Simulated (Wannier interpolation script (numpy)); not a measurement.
# YTl: spin Hall effect against filling

YTl (space group Pm3̄m, No. 221), with a = 3.751 Å. Bands with spin–orbit coupling from PBE in the unnamed code were turned into Wannier functions on 4 × 4 × 4 k-points and interpolated to 84 × 84 × 84 for the sum, with Fermi occupations at 100 K. Here σ^z_xy means spin along z carried along x by a field along y, in units of (ħ/e) S/cm; papers that use ħ/2e print twice the number. In this cubic crystal one number holds for every such set of perpendicular axes, up to the sign.

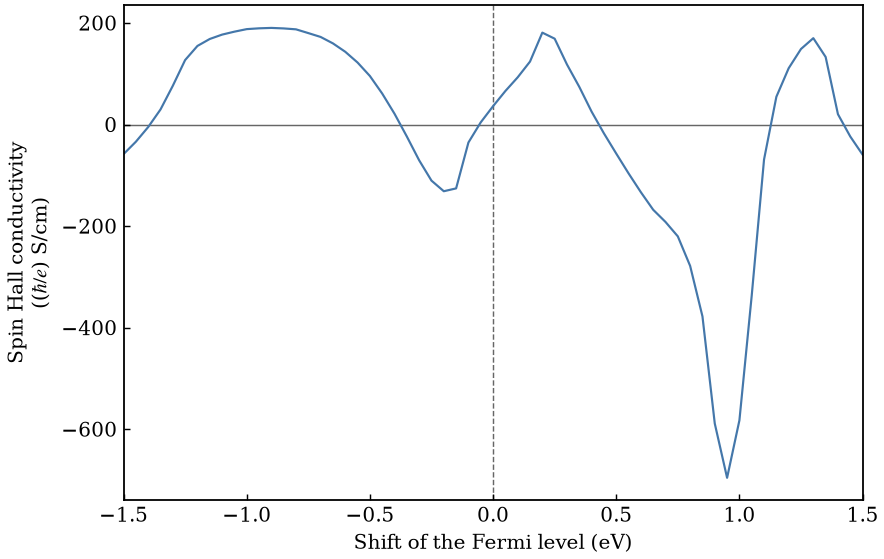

At the Fermi level the spin Hall conductivity is 36 (ħ/e) S/cm. It is sensitive to the filling: within 0.1 eV to either side it ranges from −35 to 93 (ħ/e) S/cm. The curve lies farthest from zero at +0.95 eV, with −696 (ħ/e) S/cm. Quantum ESPRESSO, with its own potentials, gives 28 (ħ/e) S/cm for the same cell, so the digits say more than the method can. Small kinks in the curve can come from the finite mesh. The bands are held fixed while the Fermi level moves. This is the intrinsic part alone; skew scattering and side jump are left out. Whether YTl has this structure at room temperature isn't tested here.

Values given without a source come from calculations.

Measured cost: 31 s on 2 threads of Arm Neoverse V2, shared host (Wannier interpolation script, sums over meshes up to 84×84×84, PBE, spin-orbit, YTl, 2 atoms, k-mesh 4×4×4, cutoff 420 eV). The earlier runs whose files it reads are not counted.
